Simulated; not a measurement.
## V_F (site 1) in SnF4 (I4/mmm), charge −1

How does the lattice of SnF4 (I4/mmm) respond to V_F (site 1) at charge −1, and which states lie at the filling edge? The model is a cell of 90 host atoms with 1 F taken out.

Calculated with an electronic-structure code; plane-wave PAW DFT, r2SCAN and r2SCANh; relaxation and single points of a defect supercell at fixed charge in a uniform background.

## (1) Starting point

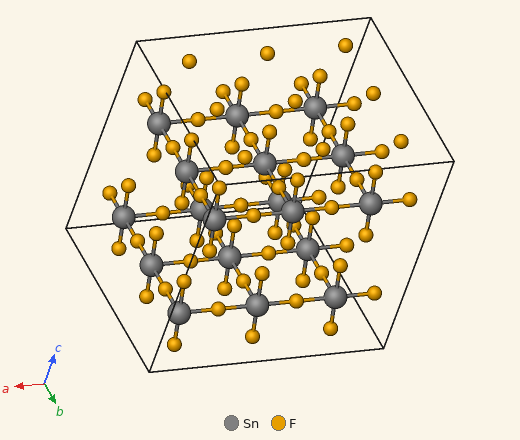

The starting structure, seen from a free direction (tin grey, fluorine orange). Bonds to atoms that aren't drawn are left out. Some periodic images of atoms are drawn too.

The cell holds 89 atoms: 18 Sn and 71 F. Cell: a = 12.232 Å, b = 12.232 Å, c = 9.761 Å, α = 114.7°, β = 114.7°, γ = 90.0°. It derives from SnF4 (space group I4/mmm). Nearest the centre at fractional (0.587, 0.587, 0.760): Sn80 at 1.89 Å, F82 at 2.78 Å, F83 at 2.78 Å, F53 at 2.78 Å, F72 at 2.78 Å, F49 at 2.89 Å, F59 at 2.89 Å, F79 at 2.89 Å. The cell carries charge −1.

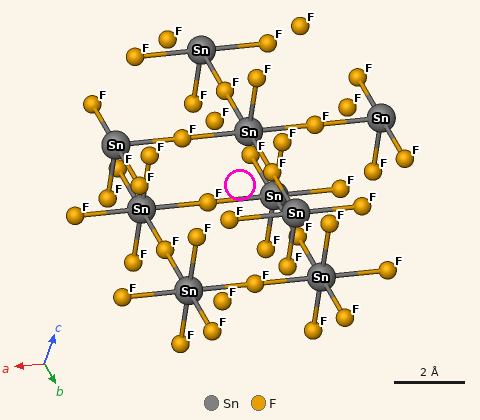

The atoms within 5 Å of the centre. A ring marks the centre wherever it is empty. Bonds to atoms that aren't drawn are left out.

Structure file:

```xyz
89
Lattice="12.2324 0.0000 0.0000 0.0000 12.2324 0.0000 -4.0775 -4.0775 7.8757" Properties=species:S:1:pos:R:3 pbc="T T T"
Sn    0.0000    0.0000    0.0000
F     2.0387    2.0387    2.0509
F     0.0000    2.0388    0.0000
F     2.0388    0.0000    0.0000
F     0.0000    0.0000    1.8870
Sn   -2.0387   -2.0387    3.9379
F     0.0000    0.0000    5.9888
F    -2.0387    0.0000    3.9379
F     0.0000   -2.0387    3.9379
F    -2.0388   -2.0388    5.8248
Sn    0.0000    4.0774    0.0000
F     2.0387    6.1161    2.0509
F     0.0000    6.1162    0.0000
F     2.0388    4.0774    0.0000
F     0.0000    4.0775    1.8870
Sn   -2.0387    2.0387    3.9379
F     0.0000    4.0774    5.9888
F    -2.0387    4.0775    3.9379
F     0.0000    2.0387    3.9379
F    -2.0388    2.0388    5.8248
Sn    0.0000    8.1550    0.0000
F     2.0387   10.1937    2.0509
F     0.0000   10.1936    0.0000
F     2.0388    8.1550    0.0000
F     0.0000    8.1549    1.8870
Sn   -2.0387    6.1162    3.9379
F     0.0000    8.1550    5.9888
F    -2.0387    8.1549    3.9379
F     0.0000    6.1162    3.9379
F    -2.0388    6.1162    5.8248
Sn    4.0774    0.0000    0.0000
F     6.1161    2.0387    2.0509
F     4.0774    2.0388    0.0000
F     6.1162    0.0000    0.0000
F     4.0775    0.0000    1.8870
Sn    2.0387   -2.0387    3.9379
F     4.0774    0.0000    5.9888
F     2.0387    0.0000    3.9379
F     4.0775   -2.0387    3.9379
F     2.0388   -2.0388    5.8248
Sn    4.0774    4.0774    0.0000
F     6.1161    6.1161    2.0509
F     4.0774    6.1162    0.0000
F     6.1162    4.0774    0.0000
F     4.0775    4.0775    1.8870
Sn    2.0387    2.0387    3.9379
F     2.0387    4.0775    3.9379
F     4.0775    2.0387    3.9379
F     2.0388    2.0388    5.8248
Sn    4.0774    8.1550    0.0000
F     6.1161   10.1937    2.0509
F     4.0774   10.1936    0.0000
F     6.1162    8.1550    0.0000
F     4.0775    8.1549    1.8870
Sn    2.0387    6.1162    3.9379
F     4.0774    8.1550    5.9888
F     2.0387    8.1549    3.9379
F     4.0775    6.1162    3.9379
F     2.0388    6.1162    5.8248
Sn    8.1550    0.0000    0.0000
F    10.1937    2.0387    2.0509
F     8.1550    2.0388    0.0000
F    10.1936    0.0000    0.0000
F     8.1549    0.0000    1.8870
Sn    6.1162   -2.0387    3.9379
F     8.1550    0.0000    5.9888
F     6.1162    0.0000    3.9379
F     8.1549   -2.0387    3.9379
F     6.1162   -2.0388    5.8248
Sn    8.1550    4.0774    0.0000
F    10.1937    6.1161    2.0509
F     8.1550    6.1162    0.0000
F    10.1936    4.0774    0.0000
F     8.1549    4.0775    1.8870
Sn    6.1162    2.0387    3.9379
F     8.1550    4.0774    5.9888
F     6.1162    4.0775    3.9379
F     8.1549    2.0387    3.9379
F     6.1162    2.0388    5.8248
Sn    8.1550    8.1550    0.0000
F    10.1937   10.1937    2.0509
F     8.1550   10.1936    0.0000
F    10.1936    8.1550    0.0000
F     8.1549    8.1549    1.8870
Sn    6.1162    6.1162    3.9379
F     8.1550    8.1550    5.9888
F     6.1162    8.1549    3.9379
F     8.1549    6.1162    3.9379
F     6.1162    6.1162    5.8248
```

Screening for the image-charge correction: ε∞ = 2.51, ε0 = (10.99, 10.99, 4.03), computed on the host (DFPT, PBEsol).

The cell's shortest repeat is 9.8 Å.

## (2) Relaxing the atoms, r2SCAN

Random displacements of about 0.08 Å break the site symmetry at the start, so that the relaxation can reach a distorted minimum if there is one. Forces are taken at the zone centre alone. The cell holds 1 electron more than the neutral one, with a uniform background that keeps it neutral on the whole.

Contents of qm1.relax/input.yaml:

```yaml
crystal:
  lattice:
    - [4.0774553, 0.0, 0.0]
    - [0.0, 4.0774553, 0.0]
    - [-2.03872765, -2.03872765, 3.93787305]
  atoms:
    - { symbol: Sn, position: [0.0, 0.0, 0.0] }
    - { symbol: F, position: [0.760413, 0.760413, 0.520825] }
    - { symbol: F, position: [0.0, 0.5, 0.0] }
    - { symbol: F, position: [0.5, 0.0, 0.0] }
    - { symbol: F, position: [0.239587, 0.239587, 0.479175] }
  supercell: [3, 3, 2]
  defects: [{ vacancy: 46 }]
total_charge: -1
basis:
  ecutwfc: 500
  xc_grid: 2
hamiltonian:
  xc: r2scan
kpoints:
  mp_grid: { grid: [1, 1, 1] }
scf:
  occupations: { method: fixed }
  max_iter: 80
output:
  forces: true
  charged_corrections:
    epsilon: 2.51
    static_epsilon: [10.99, 10.99, 4.03]
    defect_position: [0.585203, 0.585203, 0.755609]
relax:
  f_tol: 0.02
  max_steps: 60
  random_displacement: { amplitude: 0.08, seed: 7774 }
checkpoint:
  write: "../qm1.relax.run"
  compress: false
  write_wavefunctions: true
  write_every: 100000
```

On the command line:

```bash
> dft run input.yaml --threads 32 --pin off --max-ram 131891MiB --backend cuda --events-out ev --progress --plain --runs-dir out
```

Numbers of over 12 decimals in the logs are rounded to 6 here.

Log:

```text
[... repeated set-up lines and file paths are left out, and long positions are rounded to six places ...]
Engine: dft, aarch64-unknown-linux-gnu
Pseudopotentials: kind: paw
Pseudopotential: Sn, paw, valence charge 14, recommended cutoff 500 eV (meta_gga), Sn.paw
Pseudopotential: F, paw, valence charge 7, recommended cutoff 500 eV (meta_gga), F.paw
Functional definition: r2SCAN
  parameter k0 = 0.174
  parameter k1 = 0.065
  parameter a1 = 4.9479
  exchange = r2scan_x(k0 = k0, k1 = k1, a1 = a1)
  correlation = r2scan_c
device memory: the entry about to start is reckoned to put 4.5 GiB on a device that reports 182.5 GiB free
GPU FFT provider: cuFFT
GPU libraries: cuBLAS 13.8.1, cuFFT 12.4.0, cuSOLVER 12.3.2
GPU matrix products: emulated (plane waves: as basis.precision tells), large ones in fixed point in workspaces of 1.00 GiB
Crystal: 89 atoms, lattice volume = 1178.454 Å³
Basis set: ecut = 500 eV, 29911 PW (Γ), exchange–correlation on 180×180×144 points (8 copies of the dense FFT grid, shifted against one another)
Bands: 464, of which v1, the nominal top of the filled ones, is band 375 counted from 1 (374 counted from 0)
Symmetry: 1 space group operations
k-points: 1
Non-local potential: Sn, projectors of the file, l = 0: 2, l = 1: 2, l = 2: 2, l = 3: 2
Non-local potential: F, projectors of the file, l = 0: 2, l = 1: 2, l = 2: 1
PAW form: soft (Blöchl's): semilocal exchange-correlation on the pseudo side does not see the compensation charge
PAW frozen core: Sn, regenerated for the run's functional (the file was generated under x = pbe(κ = 0.804, μ = 0.219515), c = pbe(β = 0.066725))
PAW frozen core: F, regenerated for the run's functional (the file was generated under x = pbe(κ = 0.804, μ = 0.219515), c = pbe(β = 0.066725))
PAW one-centre angular grid: Sn, 590 points (default); XC on 249 of its mesh's 2787 points in the sphere
PAW one-centre angular grid: F, 302 points (default); XC on 160 Gauss nodes
Initial density: superposition of atomic densities (neutral atoms scaled as one to the charged cell's electrons: chi_scale 0, normalization atom), corrected by the library's trained network
Initial wavefunctions: pseudopotential atomic-orbital guess
GPU buffer pool allocated for 583200 grid points (all kernels)
GPU transforms: local potential and band sums: pruned to the plane-wave sphere, on 90×90×72
Functional: x = r2scan, c = r2scan; τ floored in thin density (d = 2e-4 eV/Å³)
SCF iter   1: F=—  HF=-166204.377610 eV  |Δ(HF+E_count)|=         —  Δρ=1.24e-2  dr2=4.42e0  dr2_τ=2.67e0  Hψ=1754
preconditioner: auto → Resta (q_TF=auto, 2.530 Å⁻¹)  ε∞=2.9  [insulator: Δε(μ)=1.359 eV  Ē_g=21.696 eV  n_scr=312 (ndim 8)  ℏωp=29.6 eV  f_vac=0.112  ε∞_Penn≈2.9]
SCF iter   2: F=—  HF=-166204.743780 eV  |Δ(HF+E_count)|=   3.66e-1  Δρ=6.39e-3  dr2=3.86e-1  dr2_τ=4.28e-2  Hψ=807
SCF iter   3: F=—  HF=-166204.705529 eV  |Δ(HF+E_count)|=   3.83e-2  Δρ=3.37e-3  dr2=1.68e-1  dr2_τ=7.95e-3  Hψ=869
SCF iter   4: F=—  HF=-166204.691390 eV  |Δ(HF+E_count)|=   1.41e-2  Δρ=1.93e-3  dr2=4.40e-2  dr2_τ=2.19e-3  Hψ=576
SCF iter   5: F=—  HF=-166204.685369 eV  |Δ(HF+E_count)|=   6.02e-3  Δρ=6.38e-4  dr2=9.66e-3  dr2_τ=1.78e-4  Hψ=708
SCF iter   6: F=—  HF=-166204.683914 eV  |Δ(HF+E_count)|=   1.46e-3  Δρ=1.62e-4  dr2=8.70e-4  dr2_τ=1.84e-5  Hψ=701
SCF iter   7: F=—  HF=-166204.683876 eV  |Δ(HF+E_count)|=   3.83e-5  Δρ=7.48e-5  dr2=1.47e-4  dr2_τ=3.00e-6  Hψ=573
SCF iter   8: F=—  HF=-166204.683880 eV  |Δ(HF+E_count)|=   4.18e-6  Δρ=2.99e-5  dr2=1.90e-5  dr2_τ=6.31e-7  Hψ=715
SCF iter   9: F=-166204.683880 eV  HF=-166204.683880 eV  |Δ(HF+E_count)|=   2.56e-9  Δρ=7.15e-6  dr2=5.97e-7  dr2_τ=4.02e-8  Hψ=1410
SCF 1 converged in 9 iterations: F = -166204.683880 eV  dr2 = 5.97e-7
  greatest PAW one-centre occupation: 0.997 electrons in one spin orbital (limit 2), on the Sn atom at site 79 (counted from 0), in its partial waves of l = 2
relax step   1: F+E_penalty+E_count = -166204.68387998 eV  Δ(F+E_penalty+E_count) = +0.000e0 eV  max|allowed force component| = 5.635e0 eV/Å  Δτ_max = 0.0000 Å  (9 SCF iters, dr2 threshold 1.00e-5 eV, accepted)
[... the SCF cycles and remarks between the steps are left out from here to the last step ...]
relax step   2: F+E_penalty+E_count = -166208.07115979 eV  Δ(F+E_penalty+E_count) = -3.387e0 eV  max|allowed force component| = 1.736e0 eV/Å  Δτ_max = 0.1603 Å  (7 SCF iters, dr2 threshold 1.00e-4 eV, accepted)
relax step   3: F+E_penalty+E_count = -166208.98968521 eV  Δ(F+E_penalty+E_count) = -9.185e-1 eV  max|allowed force component| = 7.777e-1 eV/Å  Δτ_max = 0.2000 Å  (7 SCF iters, dr2 threshold 1.00e-4 eV, accepted)
relax step   4: F+E_penalty+E_count = -166209.10362918 eV  Δ(F+E_penalty+E_count) = -1.139e-1 eV  max|allowed force component| = 3.648e-1 eV/Å  Δτ_max = 0.2000 Å  (6 SCF iters, dr2 threshold 5.74e-5 eV, accepted)
relax step   5: F+E_penalty+E_count = -166209.13346851 eV  Δ(F+E_penalty+E_count) = -2.984e-2 eV  max|allowed force component| = 7.126e-2 eV/Å  Δτ_max = 0.0641 Å  (6 SCF iters, dr2 threshold 2.67e-5 eV, accepted)
relax step   6: F+E_penalty+E_count = -166209.13693493 eV  Δ(F+E_penalty+E_count) = -3.466e-3 eV  max|allowed force component| = 3.219e-2 eV/Å  Δτ_max = 0.0104 Å  (7 SCF iters, accepted)
SCF iter   1: F=—  HF=-166209.122262 eV  |Δ(HF+E_count)|=         —  Δρ=9.29e-4  dr2=2.90e-3  dr2_τ=4.95e-2  Hψ=1024
SCF iter   2: F=—  HF=-166209.131544 eV  |Δ(HF+E_count)|=   9.28e-3  Δρ=3.96e-4  dr2=4.03e-4  dr2_τ=8.95e-5  Hψ=877
SCF iter   3: F=—  HF=-166209.131681 eV  |Δ(HF+E_count)|=   1.37e-4  Δρ=1.04e-4  dr2=3.23e-5  dr2_τ=9.89e-6  Hψ=753
SCF iter   4: F=—  HF=-166209.137680 eV  |Δ(HF+E_count)|=   6.00e-3  Δρ=3.20e-5  dr2=6.84e-6  dr2_τ=8.92e-7  Hψ=757
SCF iter   5: F=—  HF=-166209.137681 eV  |Δ(HF+E_count)|=   6.69e-7  Δρ=7.98e-6  dr2=6.68e-7  dr2_τ=6.06e-8  Hψ=725
SCF iter   6: F=-166209.137681 eV  HF=-166209.137681 eV  |Δ(HF+E_count)|=   9.98e-8  Δρ=2.05e-6  dr2=3.41e-8  dr2_τ=4.53e-9  Hψ=1628
SCF 7 converged in 6 iterations: F = -166209.137681 eV  dr2 = 3.41e-8
relax step   7: F+E_penalty+E_count = -166209.13768061 eV  Δ(F+E_penalty+E_count) = -7.457e-4 eV  max|allowed force component| = 1.645e-2 eV/Å  Δτ_max = 0.0065 Å  (6 SCF iters, accepted)
NSCF: frozen V_eff on 1 k-points
the band table was solved once a step of the walk had ended and its energy, with any forces and stress, was formed, with the checks that follow a solve (2312 applications of the Hamiltonian). They found nothing against the state; [...]
iter 1 solved again at ethr=4.34e-12 eV; its pass at ethr=3.10e-3 eV (dr2=3.26e-8 eV) is discarded
SCF iter   1: F=—  HF=-166209.137681 eV  |Δ(HF+E_count)|=         —  Δρ=2.05e-6  dr2=3.40e-8  dr2_τ=4.53e-9  Hψ=1664
SCF iter   2: F=-166209.137681 eV  HF=-166209.137681 eV  |Δ(HF+E_count)|=   9.49e-9  Δρ=9.04e-7  dr2=8.42e-9  dr2_τ=9.46e-10  Hψ=1057
SCF 8 converged in 2 iterations: F = -166209.137681 eV  dr2 = 8.42e-9
NSCF: frozen V_eff on 1 k-points
the band table was solved once a step of the walk had ended and its energy, with any forces and stress, was formed, with the checks that follow a solve (1743 applications of the Hamiltonian). They found nothing against the state; [...]
SCF converged after 2 iterations
Free energy (F): -166209.137681 eV
Harris-Foulkes:  -166209.137681 eV  (|F-HF|=7.60e-9)
Internal energy: -166209.137681 eV  (E = F + TS)
E sigma→0 (E₀):  -166209.137681 eV
Fermi energy:    4.829794 eV
--- Per-component energies (eV) ---
  E_band       = -6073.825743
  E_kinetic    = 18157.215512
  E_local      = -62017.416173  (includes V_loc(G=0)·N_el)
  E_nonlocal   = 4649.894010
  E_hartree    = 27150.304275
  E_xc         = -12275.967640
  E_vxc        = -10009.516727  (∫ρ·V_xc dr)
  E_paw        = -89543.270614  (= ΣΔE_a)
  E_vpaw       = -11871.164290  (= ΣTr[D̂ρ^β])
  E_aug_tail   = 0.072605  (compensation charges beyond the density's cutoff)
  E_vtau       = 716.480331  (kinetic-family band-sum trace: ∫τ·v_τ [+ j·A + Jᵃ·Aᵃ] dr)
  E_ewald      = -52340.976615
  E_core_change = 11.006959  (= ΣΔE_core)
  E_smearing   = -0.000000  (= −TS)
  E_closure    = 0.000000  (closes the sum)
  E_deformation_potential = -12.173079  (in the stress; not in F)
  Σ components = -166209.137681   (vs F -166209.137681, Δ=0.00e0)
--- Forces (eV/Å), atoms counted from 1 ---
  atom   1  Sn    -0.00065014     0.00113518    -0.00354602
  atom   2  F      0.00086492     0.00107382     0.00017513
  [... 4 atoms left out ...]
  [... 83 more lines of this table ...]
  max |Σ_I F_I| component: 1.60e-2 eV/Å
--- Charged-cell corrections in eV (Makov–Payne, q = -1.000 e, ε = [10.990, 10.990, 4.030]) ---
  F (periodic)     = -166209.137681  (uncorrected; the corrections below are reported, never added to it)
  E_corr1          = +0.246911  (monopole, q²α_M/2ε̄L, of the cell on which ε is isotropic)
  F Makov-Payne    = -166208.890770  (F + E_corr1; no measured alignment; for a localised charge, not one spread in a band: unchecked)
  no potential alignment in this run, which stands beside a crystal: run the host's input off dft write-host-input, and read the two finished runs by dft place-levels (neither reads a slab, a wire or a sheet, whose cell leaves a vacuum)
--- Band table (eV) ---
  k-point 0: bands = ["-21.4993", "-21.4810", "-21.4697", "-21.4562", "-21.4236", "-21.4097", "-21.3309", "-21.3115", "-21.3099", [... rest cut ...]
--- Relaxed structure (7 steps of the walk, 7 accepted, 0 SCFs on fresh bases) ---
  F+E_penalty+E_count = -166209.13768061 eV   max|allowed force component| = 1.645e-2 eV/Å
  atoms:
    - { symbol: Sn, position: [0.000252, -0.000186, -0.000887] }
    - { symbol: F, position: [0.254728, 0.254392, 0.262759] }
    [... 4 atoms left out ...]
  [... 83 more lines of this table ...]
```

It took 5.7 s on 1 × NVIDIA GB200 with 32 threads of Arm Neoverse V2, shared host; peak memory 1.8 GiB.

Step by step:

| step | energy less that of the first step (eV) | largest force component (eV/Å) |
| --- | --- | --- |
| 1 | 0.0000 | 5.6346 |
| 2 | -3.3873 | 1.7359 |
| 3 | -4.3058 | 0.7777 |
| 4 | -4.4197 | 0.3648 |
| 5 | -4.4496 | 0.0713 |
| 6 | -4.4531 | 0.0322 |
| 7 | -4.4538 | 0.0165 |

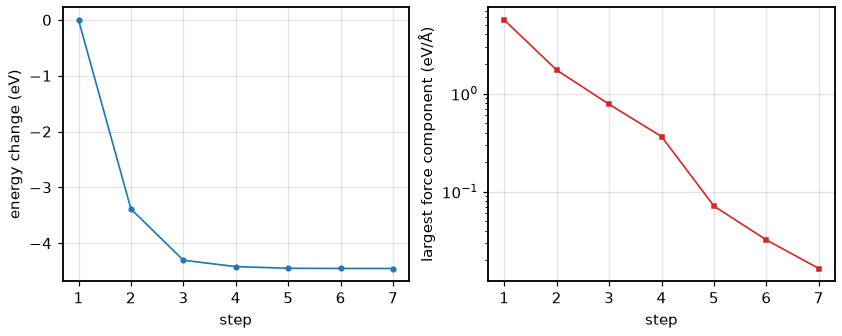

Energy and largest force along the relaxation.

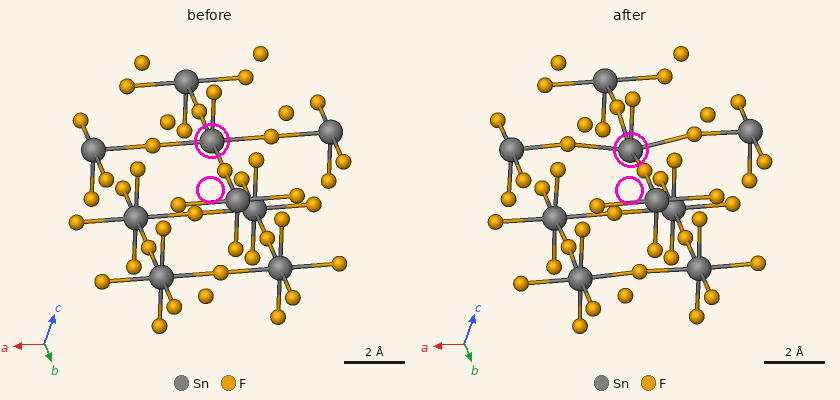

Before and after: the atoms that start within 5 Å of the centre. Sn80, which moves most, is ringed if it is among them. A ring with no atom in it marks the empty centre. Bonds to atoms that aren't drawn are left out.

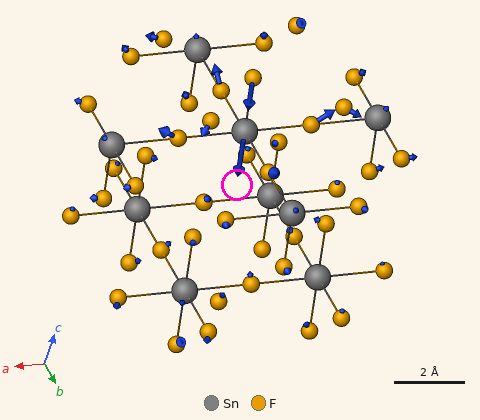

Displacements in the relaxation from the typed sites near the centre, exaggerated, the mean shift taken out; the longest in the cell stands for 0.35 Å. A ring marks the centre wherever it is empty. Bonds to atoms that aren't drawn are left out.

The atoms that moved most (Å, from the sites as typed, ahead of the random displacement, the mean shift of all atoms taken out):

| atom | dx | dy | dz | length |
| --- | --- | --- | --- | --- |
| Sn80 | 0.000 | -0.001 | -0.346 | 0.346 |
| F84 | -0.001 | -0.002 | -0.257 | 0.257 |
| F72 | 0.006 | -0.137 | 0.098 | 0.169 |
| F53 | -0.136 | 0.006 | 0.096 | 0.167 |
| F83 | 0.137 | 0.005 | 0.088 | 0.163 |
| F82 | 0.006 | 0.136 | 0.087 | 0.162 |
| F74 | -0.012 | -0.138 | 0.051 | 0.148 |
| F54 | -0.137 | -0.012 | 0.051 | 0.146 |

The largest force component ends at 0.0165 eV/Å, within the tolerance of 0.02 eV/Å. The energy fell by 4.45 eV, counted from the randomly displaced start.

The atoms nearest to the centre after the run:

| atom | distance (Å) |
| --- | --- |
| Sn80 | 1.542 |
| F59 | 2.833 |
| F49 | 2.833 |
| F47 | 2.834 |
| F48 | 2.837 |
| F79 | 2.839 |
| F58 | 2.845 |
| F77 | 2.847 |
| F89 | 2.880 |

(Continued in part 2 of 2.)

[Logs are printed without paths, hosts, clocks, repeated set-up lines and the standing remarks that a program may print on its own settings, such as how far it seeks lower states.]

[Hosts, paths, dates, database ids (printed as entryN), source tags and the programs' standing remarks are cut or masked in the printed files.]

[A defect's name tells the site on which it was built; relaxed atoms can leave that site.]

[For some hosts the program warned that the k-mesh of the response run may be too coarse for force constants and the static dielectric constant; such warnings are not shown here.]
